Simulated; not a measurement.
# Geometry relaxation, with input and output: Ni (part 1 of 3)

Ni (Fm-3m, 8 atoms in the cell), computed with DFT r2SCAN, scalar-relativistic, plane waves, PAW, spin-polarised.

The structure derives from an entry of the Crystallography Open Database. It belongs to a series of runs on one base structure; here: 8 of 8 Pt sites taken by Ni, cell and atoms relaxed. Figures and captions count atoms from 1; the log counts them from 0 in places.

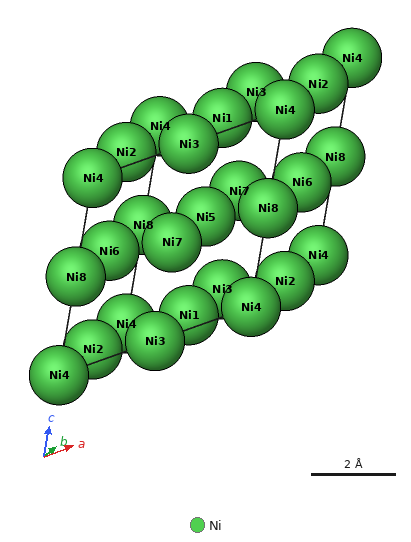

The starting structure (spheres-only view of the cell of the calculation, seen slightly off an axis; atoms are numbered from 1 in the order of the input). An atom can appear more than once, as a periodic image.

## The input
```yaml
crystal:
  lattice:
    - [0.0, 3.4782241214, -3.4782241214]
    - [-3.4782241214, 0.0, -3.4782241214]
    - [-3.4782241214, 3.4782241214, 0.0]
  atoms:
    - { symbol: Ni, position: [0.5, 0.5, 0.0], spin: 0.9 }
    - { symbol: Ni, position: [0.0, 0.5, 0.0], spin: 0.9 }
    - { symbol: Ni, position: [0.5, 0.0, 0.0], spin: 0.9 }
    - { symbol: Ni, position: [0.0, 0.0, 0.0], spin: 0.9 }
    - { symbol: Ni, position: [0.5, 0.5, 0.5], spin: 0.9 }
    - { symbol: Ni, position: [0.0, 0.5, 0.5], spin: 0.9 }
    - { symbol: Ni, position: [0.5, 0.0, 0.5], spin: 0.9 }
    - { symbol: Ni, position: [0.0, 0.0, 0.5], spin: 0.9 }
basis:
  ecutwfc: 500
kpoints:
  mp_grid: { grid: [8, 8, 8] }
hamiltonian:
  xc: r2scan
scf:
  occupations: { method: gaussian, width: 0.1 }
output:
  forces: true
  stress: true
  eigenvalues: true
  populations: true
magnetization:
  spin_polarized: true
relax:
  adjacent_minimum: "off"
  f_tol: 0.015
  max_steps: 60
  cell: { stress_tol: 0.15 }
```

Run on 1 thread of Arm Neoverse V1, 24 GiB of memory available, shared host.

Launch command:
```bash
dft run input.yaml --threads 1 --pin off --max-ram 2560MiB --backend cpu --events-out ev --progress --plain --runs-dir out
```

## Output
```
Engine: dft, aarch64-unknown-linux-gnu
Pseudopotentials: kind: paw
Pseudopotential: Ni, paw, valence charge 18, recommended cutoff 500 eV (meta_gga), Ni.paw
Functional definition: r2SCAN
  parameter k0 = 0.174
  parameter k1 = 0.065
  parameter a1 = 4.9479
  exchange = r2scan_x(k0 = k0, k1 = k1, a1 = a1)
  correlation = r2scan_c
Crystal: 8 atoms, lattice volume = 84.159 Å³
Basis set: ecut = 500 eV, 2109 PW (Γ), exchange–correlation on 144×144×144 points (64 copies of the dense FFT grid, shifted against one another)
Bands: 91, of which v1, the nominal top of the filled ones, is band 72 counted from 1 (71 counted from 0)
Symmetry: 384 space group operations
Space group: Fm-3m (ITA 225), of the structure as read, at distance tolerance 4.4e-5 Å
Magnetic group: BNS 225.116 (UNI 1618), of the structure as read, at distance tolerance 4.4e-5 Å
k-points: 29 of 512
Non-local potential: Ni, projectors of the file, l = 0: 3, l = 1: 2, l = 2: 3, l = 3: 1
PAW form: soft (Blöchl's): semilocal exchange-correlation on the pseudo side does not see the compensation charge
PAW frozen core: Ni, regenerated for the run's functional (the file was generated under x = pbe(κ = 0.804, μ = 0.2195149727645171), c = pbe(β = 0.06672455060314922))
PAW one-centre angular grid: Ni, 590 points (default); XC on 160 Gauss nodes
Initial density: superposition of atomic densities (chi_scale 0.1, normalization cell)
Starting moments: Σ|m| = 7.2 μB on 8 of 8 sites
Initial wavefunctions: pseudopotential atomic-orbital guess
Functional: x = r2scan, c = r2scan; τ floored in thin density (d = 2e-4 eV/Å³)
iter 1 solved again at ethr=1.91e-3 eV; its pass at ethr=3.10e-3 eV (dr2=2.76e0 eV) is discarded
SCF iter   1: F=—  HF=-46755.455361 eV  |F-HF|=—  |Δ(HF+E_count)|=         —  Δρ=6.44e-2 (↑1.07e-2 ↓6.44e-2)  dr2=2.42e0  dr2_τ=4.15e-2  dr2_m=7.48e-1  M=7.106 μB ∫|m|=7.779 μB  β_m=1.00  ethr=1.91e-3  ⟨swp⟩=3.9  Hψ=28192  notcnv=0
Mixer restart at iter 1: flushing history
preconditioner: auto → Kerker (q_TF=auto, 2.984 Å⁻¹)  [metal: Δε(μ)=0.024 eV  Ē_g=9.569 eV  σ=0.100 eV  W_gap=0.14  n_scr=26 (ndim 8)  ℏωp=36.2 eV  f_vac=0.000  D(μ)=11.15/eV (n_scr^D=168)]
spin=Collinear: Kerker preconditioning applied to the charge; magnetization (m = ρ↑ − ρ↓) channel mixes plain (no charge-response kernel on spin).
SCF iter   2: F=—  HF=-46754.500471 eV  |F-HF|=—  |Δ(HF+E_count)|=   9.55e-1  Δρ=1.58e-2 (↑1.22e-2 ↓1.58e-2)  dr2=1.08e-1  dr2_τ=5.96e-3  dr2_m=1.12e-2  M=6.855 μB ∫|m|=7.896 μB  β_m=1.00  ethr=1.68e-3  ⟨swp⟩=3.9  Hψ=10798  notcnv=0  defer=169  κ⁻¹=1.0e0(r=1)
SCF iter   3: F=—  HF=-46756.323657 eV  |F-HF|=—  |Δ(HF+E_count)|=         —  Δρ=7.04e-2 (↑2.29e-2 ↓7.04e-2)  dr2=1.40e0  dr2_τ=7.83e-3  dr2_m=1.44e0  M=8.617 μB ∫|m|=9.971 μB  β_m=1.00  ethr=7.51e-5  ⟨swp⟩=2.0  Hψ=10813  notcnv=0  defer=543
Mixer restart at iter 3: flushing history
SCF iter   4: F=—  HF=-46763.362725 eV  |F-HF|=—  |Δ(HF+E_count)|=    7.04e0  Δρ=1.24e-1 (↑4.20e-2 ↓1.24e-1)  dr2=1.17e1  dr2_τ=2.12e-2  dr2_m=1.51e0  M=6.277 μB ∫|m|=7.911 μB  β_m=1.00  ethr=3.47e-5  ⟨swp⟩=3.9  Hψ=14342  notcnv=0  defer=554
SCF iter   5: F=—  HF=-46760.997394 eV  |F-HF|=—  |Δ(HF+E_count)|=    2.37e0  Δρ=2.53e-2 (↑2.53e-2 ↓2.18e-2)  dr2=1.17e0  dr2_τ=3.25e-2  dr2_m=4.27e-3  M=6.463 μB ∫|m|=8.038 μB  β_m=1.00  ethr=3.47e-5  ⟨swp⟩=3.9  Hψ=15489  notcnv=0  defer=576  κ⁻¹=1.0e0(r=1)
SCF iter   6: F=—  HF=-46761.935502 eV  |F-HF|=—  |Δ(HF+E_count)|=   9.38e-1  Δρ=1.68e-2 (↑9.90e-3 ↓1.68e-2)  dr2=4.27e-1  dr2_τ=8.81e-4  dr2_m=1.10e-2  M=6.370 μB ∫|m|=7.883 μB  β_m=1.00  ethr=3.47e-5  ⟨swp⟩=2.2  Hψ=10725  notcnv=0  defer=569  κ⁻¹=2.2e-2(r=2)
SCF iter   7: F=—  HF=-46762.231353 eV  |F-HF|=—  |Δ(HF+E_count)|=   2.96e-1  Δρ=8.56e-3 (↑5.23e-3 ↓8.56e-3)  dr2=1.21e-1  dr2_τ=2.37e-4  dr2_m=3.86e-3  M=6.258 μB ∫|m|=7.697 μB  β_m=1.00  ethr=3.47e-5  ⟨swp⟩=2.0  Hψ=9558  notcnv=0  defer=569  κ⁻¹=2.6e-4(r=3)
SCF iter   8: F=—  HF=-46762.217470 eV  |F-HF|=—  |Δ(HF+E_count)|=   1.39e-2  Δρ=6.74e-3 (↑6.44e-3 ↓6.74e-3)  dr2=5.89e-2  dr2_τ=1.20e-4  dr2_m=4.97e-5  M=5.940 μB ∫|m|=7.214 μB  β_m=1.00  ethr=3.47e-5  ⟨swp⟩=2.0  Hψ=10299  notcnv=0  defer=581  κ⁻¹=3.4e-5(r=4)
SCF iter   9: F=—  HF=-46762.343948 eV  |F-HF|=—  |Δ(HF+E_count)|=   1.26e-1  Δρ=4.79e-3 (↑1.17e-3 ↓4.79e-3)  dr2=7.47e-3  dr2_τ=4.50e-5  dr2_m=5.77e-3  M=6.096 μB ∫|m|=7.401 μB  β_m=1.00  ethr=3.47e-5  ⟨swp⟩=2.0  Hψ=9270  notcnv=0  defer=581  κ⁻¹=2.2e-5(r=5)
SCF iter  10: F=—  HF=-46762.344013 eV  |F-HF|=—  |Δ(HF+E_count)|=   6.50e-5  Δρ=3.76e-3 (↑1.38e-3 ↓3.76e-3)  dr2=1.14e-2  dr2_τ=2.18e-5  dr2_m=1.30e-3  M=6.097 μB ∫|m|=7.397 μB  β_m=1.00  ethr=5.19e-6  ⟨swp⟩=2.2  Hψ=6909  notcnv=0  defer=581  κ⁻¹=3.8e-6(r=6)
SCF iter  11: F=—  HF=-46762.330189 eV  |F-HF|=—  |Δ(HF+E_count)|=   1.38e-2  Δρ=3.08e-3 (↑6.53e-4 ↓3.08e-3)  dr2=5.48e-3  dr2_τ=1.08e-5  dr2_m=1.42e-3  M=6.201 μB ∫|m|=7.546 μB  β_m=1.00  ethr=5.19e-6  ⟨swp⟩=2.0  Hψ=9256  notcnv=0  defer=581  κ⁻¹=3.2e-7(r=7)
SCF iter  12: F=—  HF=-46762.342208 eV  |F-HF|=—  |Δ(HF+E_count)|=   1.20e-2  Δρ=1.41e-3 (↑1.03e-3 ↓1.41e-3)  dr2=2.61e-3  dr2_τ=1.82e-6  dr2_m=2.92e-5  M=6.164 μB ∫|m|=7.500 μB  β_m=1.00  ethr=3.81e-6  ⟨swp⟩=2.2  Hψ=7648  notcnv=0  defer=579  κ⁻¹=1.5e-7(r=8)
SCF iter  13: F=—  HF=-46762.346022 eV  |F-HF|=—  |Δ(HF+E_count)|=   3.81e-3  Δρ=3.52e-4 (↑3.35e-4 ↓3.52e-4)  dr2=2.08e-4  dr2_τ=2.47e-7  dr2_m=1.50e-7  M=6.130 μB ∫|m|=7.453 μB  β_m=1.00  ethr=1.81e-6  ⟨swp⟩=2.0  Hψ=8382  notcnv=0  defer=579  κ⁻¹=2.0e-6(r=8)
SCF iter  14: F=—  HF=-46762.345504 eV  |F-HF|=—  |Δ(HF+E_count)|=   5.18e-4  Δρ=1.57e-4 (↑6.06e-5 ↓1.57e-4)  dr2=1.07e-5  dr2_τ=7.02e-8  dr2_m=4.35e-6  M=6.122 μB ∫|m|=7.440 μB  β_m=1.00  ethr=1.45e-7  ⟨swp⟩=2.2  Hψ=9121  notcnv=0  defer=579  κ⁻¹=3.5e-7(r=8)
SCF iter  15: F=—  HF=-46762.345916 eV  |F-HF|=—  |Δ(HF+E_count)|=   4.12e-4  Δρ=7.43e-5 (↑7.43e-5 ↓2.69e-5)  dr2=1.88e-6  dr2_τ=1.94e-8  dr2_m=1.61e-6  M=6.134 μB ∫|m|=7.456 μB  β_m=1.00  ethr=7.40e-9  ⟨swp⟩=3.0  Hψ=12047  notcnv=0  defer=579  κ⁻¹=1.9e-7(r=8)
SCF iter  16: F=—  HF=-46762.345909 eV  |F-HF|=—  |Δ(HF+E_count)|=   7.28e-6  Δρ=2.37e-5 (↑2.07e-5 ↓2.37e-5)  dr2=6.20e-7  dr2_τ=5.79e-9  dr2_m=2.70e-9  M=6.137 μB ∫|m|=7.460 μB  β_m=1.00  ethr=1.30e-9  ⟨swp⟩=2.8  Hψ=9858  notcnv=0  defer=579  κ⁻¹=4.9e-7(r=8)
SCF iter  17: F=—  HF=-46762.345912 eV  |F-HF|=—  |Δ(HF+E_count)|=   3.32e-6  Δρ=1.44e-5 (↑1.20e-5 ↓1.44e-5)  dr2=3.10e-8  dr2_τ=2.20e-9  dr2_m=9.61e-8  M=6.136 μB ∫|m|=7.459 μB  β_m=1.00  ethr=4.30e-10  ⟨swp⟩=2.4  Hψ=9932  notcnv=0  defer=579  κ⁻¹=1.1e-7(r=8)
SCF iter  18: F=—  HF=-46762.345920 eV  |F-HF|=—  |Δ(HF+E_count)|=   7.21e-6  Δρ=3.83e-6 (↑3.83e-6 ↓2.75e-6)  dr2=1.96e-8  dr2_τ=4.89e-11  dr2_m=3.23e-10  M=6.135 μB ∫|m|=7.457 μB  β_m=1.00  ethr=2.16e-11  ⟨swp⟩=3.4  Hψ=13229  notcnv=0  defer=579  κ⁻¹=1.9e-8(r=8)
SCF iter  19: F=—  HF=-46762.345919 eV  |F-HF|=—  |Δ(HF+E_count)|=   9.14e-8  Δρ=4.36e-6 (↑1.72e-6 ↓4.36e-6)  dr2=1.71e-8  dr2_τ=3.01e-11  dr2_m=1.62e-9  M=6.135 μB ∫|m|=7.457 μB  β_m=1.00  ethr=1.36e-11  ⟨swp⟩=2.0  Hψ=9313  notcnv=0  defer=579  κ⁻¹=4.2e-8(r=8)
SCF iter  20: F=—  HF=-46762.345920 eV  |F-HF|=—  |Δ(HF+E_count)|=   1.17e-7  Δρ=1.66e-6 (↑5.93e-7 ↓1.66e-6)  dr2=2.18e-9  dr2_τ=1.22e-11  dr2_m=3.35e-10  M=6.135 μB ∫|m|=7.457 μB  β_m=1.00  ethr=1.19e-11  ⟨swp⟩=2.2  Hψ=8047  notcnv=0  defer=579  κ⁻¹=1.0e-8(r=8)
SCF iter  21: F=-46762.345920 eV  HF=-46762.345920 eV  |F-HF|=1.24e-10  |Δ(HF+E_count)|=   6.97e-8  Δρ=2.35e-7 (↑2.35e-7 ↓8.91e-8)  dr2=1.58e-11  dr2_τ=6.92e-13  dr2_m=1.26e-11  M=6.135 μB ∫|m|=7.457 μB  ethr=1.52e-12  ⟨swp⟩=8.9  Hψ=27866  notcnv=0
SCF 1 converged in 21 iterations: F = -46762.345920 eV  dr2 = 1.58e-11
  greatest PAW one-centre occupation: 1.001 electrons in one spin orbital (limit 2), on the Ni atom at site 7 (counted from 0), in its partial waves of l = 1
relax step   1: F+E_penalty+E_count = -46762.34591961 eV  Δ(F+E_penalty+E_count) = +0.000e0 eV  max|allowed force component| = 8.835e-29 eV/Å  Δτ_max = 0.0000 Å  P = +0.301 GPa  Ω = 84.159 Å³  (21 SCF iters, dr2 threshold 1.00e-7 eV, accepted)
Crystal: 8 atoms, lattice volume = 84.216 Å³
Initial density: handed on by an earlier stage of this run
Starting moments: Σ|m| = 7.2 μB on 8 of 8 sites; this step starts from the density that it was given
Initial wavefunctions: those handed on with the density
iter 1 solved again at ethr=2.80e-8 eV; its pass at ethr=3.10e-3 eV (dr2=4.04e-5 eV) is discarded
SCF iter   1: F=—  HF=-46762.345885 eV  |F-HF|=—  |Δ(HF+E_count)|=         —  Δρ=2.05e-4 (↑1.27e-4 ↓2.05e-4)  dr2=5.28e-5  dr2_τ=8.74e-6  dr2_m=1.25e-6  M=6.133 μB ∫|m|=7.457 μB  β_m=1.00  ethr=2.80e-8  ⟨swp⟩=2.2  Hψ=19085  notcnv=0
preconditioner: auto → Kerker (q_TF=auto, 1.952 Å⁻¹)  [metal: Δε(μ)=0.015 eV  Ē_g=10.137 eV  σ=0.100 eV  W_gap=0.09  n_scr=14 (ndim 8)  ℏωp=36.2 eV  f_vac=0.000  D(μ)=8.81/eV (n_scr^D=112)]
spin=Collinear: Kerker preconditioning applied to the charge; magnetization (m = ρ↑ − ρ↓) channel mixes plain (no charge-response kernel on spin).
SCF iter   2: F=—  HF=-46762.345926 eV  |F-HF|=—  |Δ(HF+E_count)|=   4.11e-5  Δρ=6.20e-5 (↑2.53e-5 ↓6.20e-5)  dr2=1.95e-6  dr2_τ=1.58e-7  dr2_m=4.23e-7  M=6.134 μB ∫|m|=7.458 μB  β_m=1.00  ethr=2.80e-8  ⟨swp⟩=2.0  Hψ=7560  notcnv=0  κ⁻¹=1.0e0(r=1)
SCF iter   3: F=—  HF=-46762.345929 eV  |F-HF|=—  |Δ(HF+E_count)|=   2.07e-6  Δρ=1.80e-5 (↑9.93e-6 ↓1.80e-5)  dr2=1.29e-7  dr2_τ=2.48e-9  dr2_m=3.62e-8  M=6.134 μB ∫|m|=7.458 μB  β_m=1.00  ethr=1.35e-9  ⟨swp⟩=2.1  Hψ=9181  notcnv=0  κ⁻¹=1.1e-3(r=2)
SCF iter   4: F=—  HF=-46762.345931 eV  |F-HF|=—  |Δ(HF+E_count)|=   2.57e-6  Δρ=9.13e-6 (↑2.81e-6 ↓9.13e-6)  dr2=2.52e-8  dr2_τ=4.66e-10  dr2_m=1.61e-8  M=6.135 μB ∫|m|=7.458 μB  β_m=1.00  ethr=8.97e-11  ⟨swp⟩=3.0  Hψ=10370  notcnv=0  κ⁻¹=2.5e-4(r=3)
SCF iter   5: F=—  HF=-46762.345932 eV  |F-HF|=—  |Δ(HF+E_count)|=   1.20e-6  Δρ=1.18e-5 (↑3.46e-6 ↓1.18e-5)  dr2=1.06e-7  dr2_τ=1.64e-10  dr2_m=1.55e-8  M=6.135 μB ∫|m|=7.459 μB  β_m=1.00  ethr=1.75e-11  ⟨swp⟩=2.2  Hψ=9312  notcnv=0  κ⁻¹=5.0e-2(r=3)
SCF iter   6: F=—  HF=-46762.345934 eV  |F-HF|=—  |Δ(HF+E_count)|=   1.34e-6  Δρ=2.29e-5 (↑2.29e-5 ↓1.46e-5)  dr2=8.53e-7  dr2_τ=9.30e-8  dr2_m=1.64e-8  M=6.136 μB ∫|m|=7.460 μB  β_m=1.00  ethr=1.75e-11  ⟨swp⟩=3.2  Hψ=11392  notcnv=0
Mixer restart at iter 6: flushing history
SCF iter   7: F=-46762.345935 eV  HF=-46762.345934 eV  |F-HF|=1.47e-7  |Δ(HF+E_count)|=   7.92e-7  Δρ=9.48e-6 (↑9.48e-6 ↓7.24e-6)  dr2=1.01e-7  dr2_τ=4.53e-9  dr2_m=1.80e-8  M=6.136 μB ∫|m|=7.460 μB  ethr=1.75e-11  ⟨swp⟩=2.9  Hψ=20556  notcnv=0
at 1 of the mixer's solves, the last at iteration 5, it left a direction of its history that read negative out of its fit and stepped the other way along it
SCF 2 converged in 7 iterations: F = -46762.345935 eV  dr2 = 1.01e-7
[... from here on the iterations of each SCF are left out, up to the last one ...]
relax step   2: F+E_penalty+E_count = -46762.34593455 eV  Δ(F+E_penalty+E_count) = -1.494e-5 eV  max|allowed force component| = 4.821e-28 eV/Å  Δτ_max = 0.0000 Å  P = +0.149 GPa  Ω = 84.216 Å³  energy of the carried Pulay correction = -6.485e-5 eV  (7 SCF iters, dr2 threshold 2.26e-7 eV, accepted)
Initial wavefunctions: pseudopotential atomic-orbital guess (no wavefunctions were taken with the density)
preconditioner: auto → Kerker (q_TF=auto, 1.952 Å⁻¹)  [metal: Δε(μ)=0.016 eV  Ē_g=10.136 eV  σ=0.100 eV  W_gap=0.09  n_scr=14 (ndim 8)  ℏωp=36.2 eV  f_vac=0.000  D(μ)=8.80/eV (n_scr^D=112)]
spin=Collinear: Kerker preconditioning applied to the charge; magnetization (m = ρ↑ − ρ↓) channel mixes plain (no charge-response kernel on spin).
SCF 3 converged in 11 iterations: F = -46762.346048 eV  dr2 = 4.88e-10
relax step   3: F+E_penalty+E_count = -46762.34604776 eV  Δ(F+E_penalty+E_count) = -1.132e-4 eV  max|allowed force component| = 2.005e-28 eV/Å  Δτ_max = 0.0000 Å  P = +0.152 GPa  Ω = 84.216 Å³  stress off target by 1.52e-1 GPa  SCF on the basis re-selected at this cell (its energy is not comparable with the rows above)  (11 SCF iters)
basis re-selected at this cell: Δ(F+E_penalty+E_count) = -1.132e-4 eV, ΔP = +0.003 GPa vs the last step (what re-selecting the basis moved, of the pressure what is left beyond the Pulay correction that the steps carried, after the strain that the cell walked since its last selection, with what the two solves' SCF thresholds leave and, on support functions, any second-order correction that the steps lacked; it is no measure of the basis error at this ecutwfc). This SCF's stress stands 1.52e-1 GPa from its target on what of the cell is left free (relax.cell.stress_tol is 1.50e-1 GPa) and its largest allowed force component is 2.01e-28 eV/Å (relax.f_tol is 1.50e-2 eV/Å): not within both, so this SCF does not close the relaxation
Crystal: 8 atoms, lattice volume = 84.273 Å³
preconditioner: auto → Kerker (q_TF=auto, 1.952 Å⁻¹)  [metal: Δε(μ)=0.016 eV  Ē_g=10.131 eV  σ=0.100 eV  W_gap=0.09  n_scr=14 (ndim 8)  ℏωp=36.2 eV  f_vac=0.000  D(μ)=8.81/eV (n_scr^D=112)]
spin=Collinear: Kerker preconditioning applied to the charge; magnetization (m = ρ↑ − ρ↓) channel mixes plain (no charge-response kernel on spin).
at 1 of the mixer's solves, the last at iteration 5, it left a direction of its history that read negative out of its fit and stepped the other way along it
SCF 4 converged in 9 iterations: F = -46762.346010 eV  dr2 = 1.67e-8
relax step   4: F+E_penalty+E_count = -46762.34601010 eV  Δ(F+E_penalty+E_count) = +3.766e-5 eV  max|allowed force component| = 4.115e-29 eV/Å  Δτ_max = 0.0000 Å  P = +0.003 GPa  Ω = 84.273 Å³  energy of the carried Pulay correction = -6.511e-5 eV  (9 SCF iters, dr2 threshold 5.78e-8 eV, accepted)
iter 1 solved again at ethr=5.31e-9 eV; its pass at ethr=3.10e-3 eV (dr2=7.64e-6 eV) is discarded
```
